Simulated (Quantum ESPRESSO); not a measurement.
# Bands of KBr along high-symmetry lines

KBr, cubic, space group Fm3̄m (No. 225), with a = 6.600 Å. The plot shows bands taken from a PBE calculation by Quantum ESPRESSO (a plane-wave cutoff of 1034 eV). Dots are the computed points. Zero is the top of the valence band.

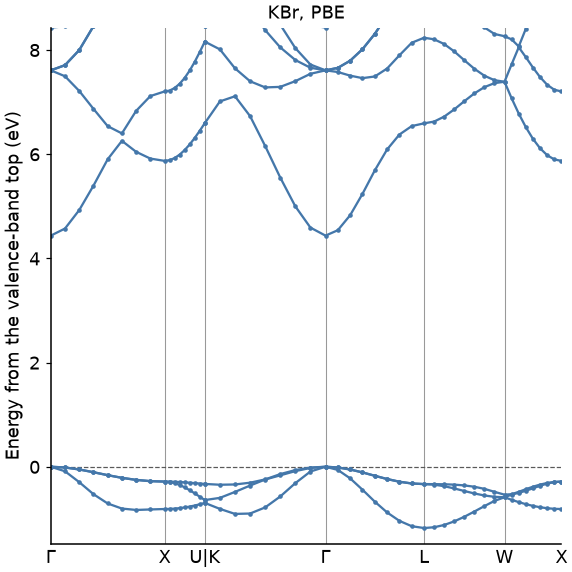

Both band edges lie at Γ on this path. The gap is 4.44 eV and direct on this path, to within 0.01 eV. The top valence bands (3 of them) reach down to −1.2 eV. Gaps from PBE tend to fall short of measured ones, often by a third or more. Spin–orbit coupling isn't included.

Measured cost of this study's runs, whether or not they are used above (Quantum ESPRESSO's pw.x, PBE, KBr, 2 atoms, cutoff 76 Ry), all on 4 MPI ranks of Arm Neoverse V1, shared host:

| run | k-mesh | wall time |
| --- | --- | --- |
| SCF | 6×6×6 | 10 s |
| bands at fixed density | – | 10 s |

Each time is that of one step. Some steps read the files of earlier runs, which need not all be listed here.

[This study's Quantum ESPRESSO runs used version 7.5.]
